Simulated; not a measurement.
# Te2Mo (layers cut from the bulk crystal): band gap by G0W0 on PBEsol, part 2 of 3

Wanted: the gap of Te2Mo (layers cut from the bulk crystal) with a many-body correction, and the time that it takes.

PBEsol, then G0W0 on it, plane waves, PAW. Known limits of the many-body steps: finite bands, screening cutoff and k mesh; no spin-orbit coupling in G0W0; screening cutoff under 40 eV in some runs.

So far. Step 2 (Relaxing the structure): The program's warnings for this run: band table not solved further.

## Step 3: Bands along the symmetry lines

Levels along a band path and on the mesh show where this functional puts the band edges.

This step: DFT, PBEsol, plane waves, PAW; PAW set soft_1.

The cell differs from the one that the last finished run ended in (c 48.400 → 43.800 Å).

input.yaml reads:

```yaml
crystal:
  lattice:
    - [3.4390311384, 0.0, 0.0]
    - [-1.7195155692, 2.9782883303, 0.0]
    - [0.0, 0.0, 43.8]
  atoms:
    - { symbol: Te, position: [0.3333333333, 0.6666666667, 0.3824154895] }
    - { symbol: Mo, position: [0.6666666667, 0.3333333333, 0.4238373024] }
    - { symbol: Te, position: [0.3333333333, 0.6666666667, 0.4653428773] }
    - { symbol: Te, position: [0.6666666667, 0.3333333333, 0.5346571227] }
    - { symbol: Mo, position: [0.3333333333, 0.6666666667, 0.5761626976] }
    - { symbol: Te, position: [0.6666666667, 0.3333333333, 0.6175845105] }
  periodic: [true, true, false]
kpoints:
  mp_grid: { grid: [6, 6, 1] }
  band_path:
    path:
      - [0, 0, 0]
      - [0.5, 0, 0]
      - [0.3333333333333, 0.3333333333333, 0]
      - [0, 0, 0]
    npoints: 10
hamiltonian:
  xc: pbesol
  pseudopotentials: { kind: paw, paw: { folder: soft_1 }, xc_functional: pbe }
scf:
  occupations: { method: fermi_dirac, width: 0.02 }
  n_extra_bands: 6
output:
  eigenvalues: true
  forces: true
  stress: true
  write_density: true
  write_potential: true
  elf: true
  volumetric_format: npy
```

On the command line:

```bash
$ dft run input.yaml --threads 2 --pin off --max-ram 73728MiB --backend cuda --events-out ev --progress --plain --runs-dir out --devices 1 --max-vram 13GiB
```

Numbers of over 12 decimals in the logs are rounded to 6 here.

What it wrote:

```text
[...]
GPUs: using 1 of 1 available (devices: 1).
[...]
GPU FFT provider: cuFFT
GPU libraries: cuBLAS 13.8.2, cuFFT 12.4.0, cuSOLVER 12.3.4
Crystal: 6 atoms, lattice volume = 448.618 Å³
Basis set: ecut = 420 eV, 8715 PW (Γ), exchange–correlation on 48×48×600 points (8 copies of the dense FFT grid, shifted against one another)
Bands: 52, of which v1, the nominal top of the filled ones, is band 46 counted from 1 (45 counted from 0)
Symmetry: 12 space group operations
[...]
k-points: 7 of 36
[...]
GPU buffer pool allocated for 172800 grid points (all kernels)
[...]
SCF iter   1: F=—  HF=-37404.383026 eV  |F-HF|=—  |Δ(HF+E_count)|=         —  Δρ=2.80e-2  dr2=4.67e0  ethr=3.10e-3  ⟨swp⟩=14.7  Hψ=2304  notcnv=0
[...]
SCF iter  11: F=-37402.979192 eV  HF=-37402.979192 eV  |F-HF|=5.14e-9  |Δ(HF+E_count)|=   4.59e-8  Δρ=1.21e-6  dr2=1.95e-8  ethr=1.09e-10  ⟨swp⟩=28.6  Hψ=4159  notcnv=0
SCF 1 converged in 11 iterations: F = -37402.979192 eV  dr2 = 1.95e-8
[...]
NSCF: frozen V_eff on 31 k-points
WARN: The output density's exchange-correlation potential varies sharply where the density is thin. Do not read a vacuum level from v_tot or v_xc, or from such a field of the output density. On a cell that repeats whose density bears no net charge and no dipole along the vacuum's axis use v_es (v_loc + v_h of the components); under efield.dipole_correction with no amplitude use v_es + v_field, which holds any externa [...]
SCF converged after 11 iterations
Free energy (F): -37402.979192 eV
[...]
Internal energy: -37402.979192 eV  (E = F + TS)
E sigma→0 (E₀):  -37402.979192 eV
Fermi energy:    -4.225286 eV
[...]
--- Forces (eV/Å), atoms counted from 1 ---
  atom   1  Te    -0.00000000     0.00000000    -0.11773304
  atom   2  Mo    -0.00000000    -0.00000000    -0.08516375
  atom   3  Te     0.00000000     0.00000000    -0.03937056
  atom   4  Te     0.00000000    -0.00000000     0.03937056
  atom   5  Mo    -0.00000000     0.00000000     0.08516375
  atom   6  Te     0.00000000    -0.00000000     0.11773304
  max |Σ_I F_I| component: 3.24e-17 eV/Å
--- 2D stress c σ (N/m, compression-positive) ---
        4.498844       0.000000       0.000000
        0.000000       4.498844       0.000000
        0.000000       0.000000       0.000000
  P = ½ c Tr σ = 4.4988 N/m
--- Band table (eV; the first three rows and the last of 7) ---
  k-point 0: bands = [... 42 lower, -5.6635, -5.6310, -5.6310, -4.5846, -1.6004 (-1.6004°), -1.6004 (-1.6004°), -1.4182, -1.4182, ... 2 higher]
  k-point 1: bands = [... 42 lower, -5.9242, -5.6845, -5.6575, -5.0454, -2.7771, -2.6589, -2.4680, -2.3253, ... 2 higher]
  k-point 2: bands = [... 42 lower, -6.0456, -5.8760, -5.4425, -5.3026, -3.4843, -3.1610, -3.0701, -2.8456, ... 2 higher]
  k-point 6: bands = [... 42 lower, -6.7026, -6.7026, -5.0391, -4.8098, -3.5502, -3.5502, -3.5195, -2.7922, ... 2 higher]
  ° read free of the cell's end (the report's vacuum.weakly_bound_levels)
```

Elapsed: 8.2 s, on 1 × NVIDIA H100 80GB HBM3 (shared by 6 runs) with 2 threads of AMD EPYC 7R13 (Zen 3), shared host; peak memory 1.1 GiB.

This step gave:

```yaml
filled_bands: 46
gap: 0.6483 eV
valence_top_at: Γ
conduction_bottom_at: k = (0.200, 0.200, 0.000)
least_direct_gap: 1.260 eV
cell_height: 43.8 Å
thickness_between_outer_atoms: 10.30 Å
ionisation_potential_top_face: 4.585 eV
electron_affinity_top_face: 3.936 eV
```

Over mesh and path the gap is 0.648 eV, from k = Γ to k = (0.200, 0.200, 0.000). The least direct gap found is 1.260 eV, at k = (0.333, 0.333, 0.000). On the 6×6×1 mesh alone the same run gives 0.754 eV, so that mesh misses an edge of PBEsol: 0.754 − 0.648 = +0.106 eV. The program's warnings for this run: xc potential rough in thin density.

The electronic bands at the labelled points (eV, zero at the top of the highest nominally filled band):

```
point  band 43  band 44  band 45  band 46  band 47  band 48  band 49  band 50
    Γ    -1.08    -1.05    -1.05     0.00     2.98     2.98     3.17     3.17
    M    -1.18    -1.16    -0.56    -0.27     1.33     1.38     1.48     1.76
    K    -2.12    -2.12    -0.45    -0.23     1.03     1.03     1.07     1.79
    Γ    -1.08    -1.05    -1.05     0.00     2.98     2.98     3.17     3.17
```

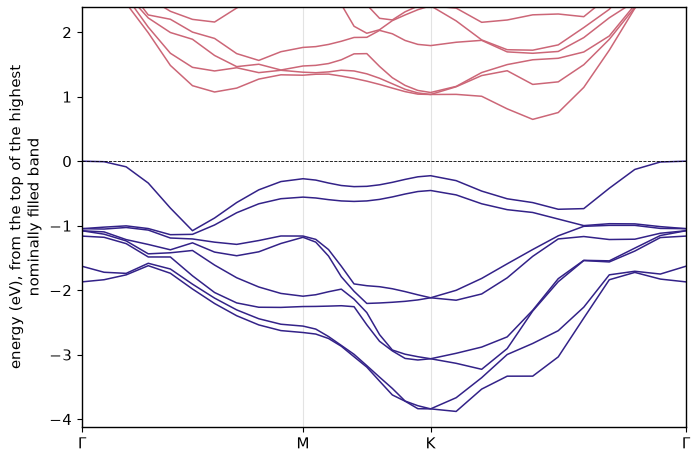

Electronic bands along the path; lines of filled and empty bands in two colours.

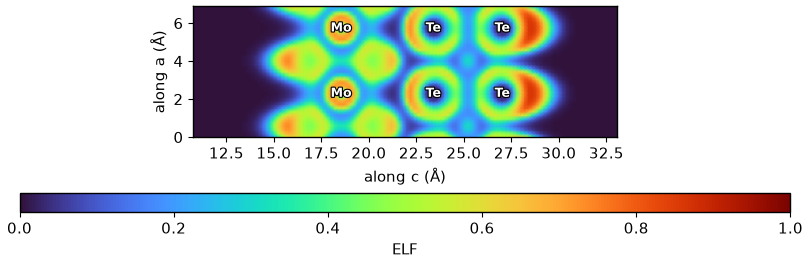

ELF in the ca plane at fractional y = 0.333, with atoms of Mo and Te within 0.2 Å of it. It is the smooth field of the valence electrons, not physical close to the nuclei. The far vacuum is left out of the map.

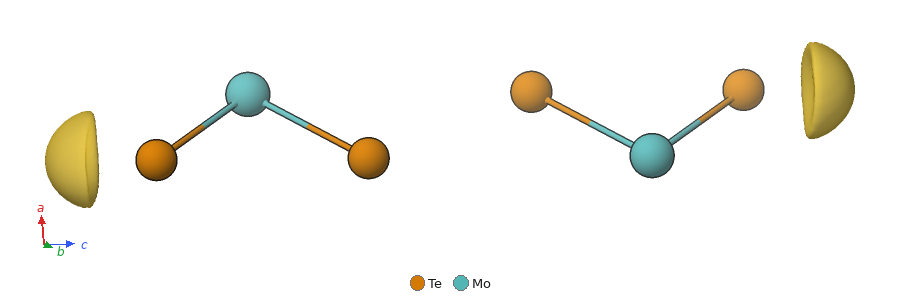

Surface of ELF = 0.79.

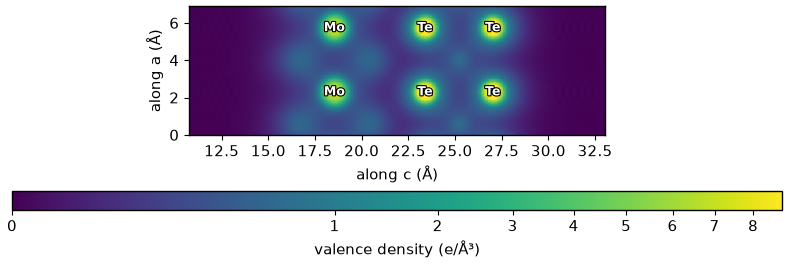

Valence density in the ca plane at fractional y = 0.333, with atoms of Mo and Te within 0.2 Å of it. It is the smooth field of the valence electrons, not physical close to the nuclei. The colour scale is stretched toward low values. The far vacuum is left out of the map.

## Step 4: The quasiparticle correction

G0W0 replaces the xc potential by a self-energy built once from the orbitals of the start. Levels are corrected in the window of bands that the input names, at points of the mesh.

This step: G0W0 on PBEsol, plane waves, PAW; PAW set soft_1.

input.yaml, the sections that differ from step 3:

```yaml
kpoints:
  mp_grid: { grid: [6, 6, 1] }
scf:
  occupations: { method: fixed }
  convergence: { dr2_threshold: 1.0e-10 }
gw:
  n_empty_bands: 596
  ecut_chi: 70.0
  qp_bands: [v2, c2]
  qp_kpoints: band_edges
  screening: { model: contour_deformation }
# crystal, hamiltonian: as in step 3
# output: removed
```

What it wrote:

```text
GPUs: using 1 of 1 available (devices: 1).
[...]
GPU FFT provider: cuFFT
GPU libraries: cuBLAS 13.8.2, cuFFT 12.4.0, cuSOLVER 12.3.4
Crystal: 6 atoms, lattice volume = 448.618 Å³
Basis set: ecut = 420 eV, 8715 PW (Γ)
Bands: 56, of which v1, the nominal top of the filled ones, is band 46 counted from 1 (45 counted from 0)
Symmetry: 12 space group operations
[...]
k-points: 7 of 36
[...]
GPU buffer pool allocated for 172800 grid points (all kernels)
[...]
SCF iter   1: F=—  HF=-37404.363949 eV  |F-HF|=—  |Δ(HF+E_count)|=         —  Δρ=2.78e-2  dr2=4.62e0  ethr=3.10e-3  ⟨swp⟩=7.0  Hψ=1720  notcnv=0  defer=50
[...]
SCF iter  14: F=-37402.979187 eV  HF=-37402.979187 eV  |F-HF|=5.75e-10  |Δ(HF+E_count)|=  2.76e-10  Δρ=6.81e-8  dr2=6.60e-11  ethr=1.00e-12  ⟨swp⟩=24.4  Hψ=2497  notcnv=0
SCF 1 converged in 14 iterations: F = -37402.979187 eV  dr2 = 6.60e-11
[...]
the band table was solved once the SCF had ended and its energy, with any forces and stress, was formed, with the checks that follow a solve (2165 applications of the Hamiltonian). They found nothing against the state; the energy, forces and stress were not computed again (output.eigenvalues in the input reference)
[...]
G₀W₀ screening: q 1/7
[... further progress lines ...]
SCF converged after 14 iterations
Free energy (F): -37402.979187 eV
[...]
Internal energy: -37402.979187 eV  (E = F + TS)
E sigma→0 (E₀):  -37402.979187 eV
Fermi energy:    -4.584374 eV
[...]
--- Band table (eV; the first three rows and the last of 7) ---
  k-point 0: bands = [... 42 lower, -5.6633, -5.6307, -5.6307, -4.5844, -1.6001 (-1.6001°), -1.6001 (-1.6001°), -1.4179 (-1.4179°), -1.4179 (-1.4179°), ... 6 higher]
  k-point 1: bands = [... 42 lower, -5.9240, -5.6842, -5.6573, -5.0452, -2.7769, -2.6587, -2.4677, -2.3251, ... 6 higher]
  k-point 2: bands = [... 42 lower, -6.0454, -5.8758, -5.4423, -5.3023, -3.4840, -3.1607, -3.0699, -2.8454, ... 6 higher]
  k-point 6: bands = [... 42 lower, -6.7024, -6.7024, -5.0389, -4.8096, -3.5500, -3.5500, -3.5193, -2.7919, ... 6 higher]
  ° read free of the cell's end (the report's vacuum.weakly_bound_levels)
--- G₀W₀: contour deformation, 7 samples at zero and on the imaginary axis and 1 off it, 36 q-points, 596 empty bands' worth ---
  eigenvalues of the whole cell's RPA ε∞ on this k-mesh (on a slab, of 1 + 4πα/V) = 1.2817, 7.0039, 7.0039; static W/v taken at q = 0 is 0.289884
  bands read: the sum over 642 bands ends inside a degenerate multiplet in 1 slot, whose members it reads at an even weight; the widest, k=6: bands 642 to 643 (counted from 1) at 1/2 each
  gw.qp_kpoints: band_edges: 7 of 7 stored k-points solved, in 1 pass; an edge of the gap read off the rows below is read off those points alone
    ik  band        ε_KS         Σx   Σc(E_QP)       V_xc       Z   E_QP_lin       E_QP  E_QP is
     0    45     -5.6307   -19.9497     0.9747   -19.2488  0.7178    -5.3588    -5.3570  root
     0    46     -4.5844   -18.0247     0.4551   -17.7180  0.7339    -4.4364    -4.4360  root
     0    47     -1.6001   -12.6961    -3.8720   -17.0485  0.7186    -1.1115    -1.1199  root
     0    48     -1.6001   -12.6961    -3.8720   -17.0485  0.7186    -1.1115    -1.1199  root
     1    45     -5.6573   -17.6794     1.1204   -16.6144  0.7153    -5.6020    -5.6019  root
     1    46     -5.0452   -17.5014     0.7976   -16.7702  0.7368    -4.9789    -4.9787  root
     1    47     -2.7769   -12.7942    -3.7532   -17.0344  0.7183    -2.2793    -2.2899  root
     1    48     -2.6587   -12.8326    -3.7954   -17.1378  0.7163    -2.1379    -2.1489  root
     2    45     -5.4423   -18.0070     1.1531   -16.9165  0.7229    -5.3798    -5.3797  root
     2    46     -5.3023   -18.2888     1.0182   -17.3817  0.7226    -5.1915    -5.1912  root
     2    47     -3.4840   -13.9815    -3.7900   -18.3464  0.7147    -2.8971    -2.9091  root
     2    48     -3.1607   -13.7395    -3.9436   -18.2546  0.7103    -2.5750    -2.5892  root
     3    45     -5.1416   -16.5674     1.0584   -15.4391  0.7425    -5.2116    -5.2114  root
     3    46     -4.8564   -16.8676     0.9115   -15.9421  0.7448    -4.8704    -4.8704  root
     3    47     -3.2510   -16.2791    -4.0120   -21.0071  0.6944    -2.5116    -2.5350  root
     3    48     -3.2045   -16.0397    -4.0455   -20.7882  0.6952    -2.4783    -2.5015  root
     4    45     -5.4817   -18.8634     1.0840   -17.9549  0.7064    -5.3070    -5.3061  root
     4    46     -5.3300   -19.0377     0.9883   -18.2482  0.7106    -5.1324    -5.1312  root
     4    47     -3.8299   -13.2914    -3.2847   -17.0695  0.7294    -3.3295    -3.3365  root
     4    48     -3.3542   -13.2666    -3.5798   -17.3854  0.7225    -2.8050    -2.8151  root
     5    45     -5.2685   -17.5814     0.7574   -16.9542  0.7143    -5.1388    -5.1383  root
     5    46     -5.0821   -17.9171     0.6666   -17.4176  0.7167    -4.9157    -4.9150  root
     5    47     -3.5448   -14.3484    -3.6349   -18.5588  0.7153    -2.9578    -2.9692  root
     5    48     -3.1345   -14.7911    -3.9588   -19.3613  0.7020    -2.5070    -2.5232  root
     6    45     -5.0389   -17.7370     0.4808   -17.4480  0.7106    -4.8480    -4.8471  root
     6    46     -4.8096   -18.2285     0.3238   -18.1615  0.7106    -4.5541    -4.5528  root
     6    47     -3.5500   -15.3228    -3.8789   -19.8561  0.7042    -2.8794    -2.8956  root
     6    48     -3.5500   -15.3228    -3.8789   -19.8561  0.7042    -2.8794    -2.8956  root
```

It took 47 s on 1 × NVIDIA H100 80GB HBM3 (shared by 6 runs) with 2 threads; peak memory 2.4 GiB; 65 s of CPU time.

Numbers from this step:

```yaml
bands_summed: 642
plane_waves_in_the_screening_matrix: 629
q_points_in_the_mesh: 36
g0w0_gap_over_the_corrected_points: 1.100 eV
k_of_the_valence_top: 0, 0, 0
k_of_the_conduction_bottom: 0.1667, 0.1667, 0
starting_gap_on_the_mesh: 0.7545 eV
z_at_the_valence_top: 0.7339
z_at_the_conduction_bottom: 0.7294
least_direct_g0w0_gap_over_the_corrected_points: 1.657 eV
```

Over all 7 irreducible mesh points the G0W0 gap is 1.100 eV, from k = Γ to k = (0.167, 0.167, 0.000). The PBEsol gap of this run on the mesh is 0.754 eV. The two states that bound the G0W0 gap lie that far apart at the start, so the correction of the gap is 1.100 − 0.754 = +0.346 eV.

Labels follow the order of the start: v1 is the top filled band, c1 the lowest empty one; levels that stay degenerate share a row, the window can cut a multiplet, doubted levels are not marked in this list, bands outside the window were not corrected, and the list may be a part of the corrected levels. The levels before and after the correction (eV, zero at the valence-band top of each column):

```
           conduction bottom  valence top
Kohn-Sham               0.75         0.00
     G0W0               1.10         0.00
```

```
                        level  occupation  energy (eV)
Kohn-Sham                Γ v2           2       -1.046
Kohn-Sham                Γ v1           2        0.000
Kohn-Sham             Γ c1-c2           0        2.984
Kohn-Sham  (0.167 0.167 0) v2           2       -0.897
Kohn-Sham  (0.167 0.167 0) v1           2       -0.746
Kohn-Sham  (0.167 0.167 0) c1           0        0.754
Kohn-Sham  (0.167 0.167 0) c2           0        1.230
     G0W0                Γ v2           2       -0.921
     G0W0                Γ v1           2        0.000
     G0W0             Γ c1-c2           0        3.316
     G0W0  (0.167 0.167 0) v2           2       -0.870
     G0W0  (0.167 0.167 0) v1           2       -0.695
     G0W0  (0.167 0.167 0) c1           0        1.100
     G0W0  (0.167 0.167 0) c2           0        1.621
```

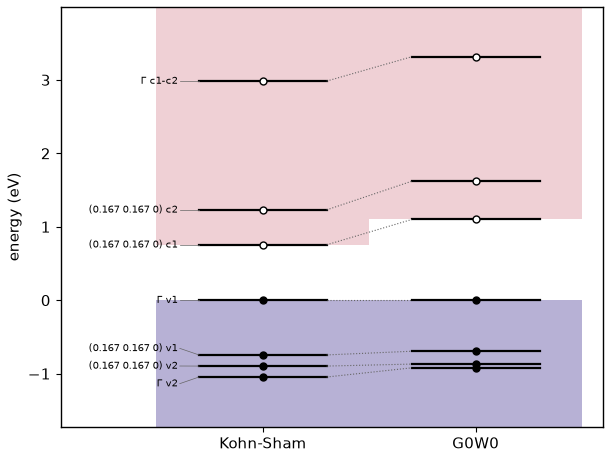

Levels before and after the correction. Shaded: valence and conduction bands. Filled marks are occupied levels, open marks empty ones.

The parts of the quasiparticle energy for the two states that bound the G0W0 gap, in eV on the run's own scale (QP = start + Σx + Σc − Vxc, with Σc at the quasiparticle energy):

```
             edge                      k  band   start       Σx      Σc      Vxc      Z      QP
      valence top                      Γ    46  −4.584  −18.025   0.455  −17.718  0.734  −4.436
conduction bottom  (0.167, 0.167, 0.000)    47  −3.830  −13.291  −3.285  −17.070  0.729  −3.337
```

(Continued in part 3 of 3.)

[Paths, hosts, dates, memory and timing lines, banners, echoed tables and standing remarks are left out of the program output.]

[Logs are printed without paths, hosts, clocks, repeated set-up lines and the standing remarks that a program may print on its own settings, such as how far it seeks lower states.]

[Runs of the session that timed out or met a known fault of the program may be left out.]

[Cells called generated may have been cut or substituted from an entry of the Crystallography Open Database or the Materials Project.]

[Hosts, paths, dates, database ids (printed as entryN), source tags and the programs' standing remarks are cut or masked in the printed files.]
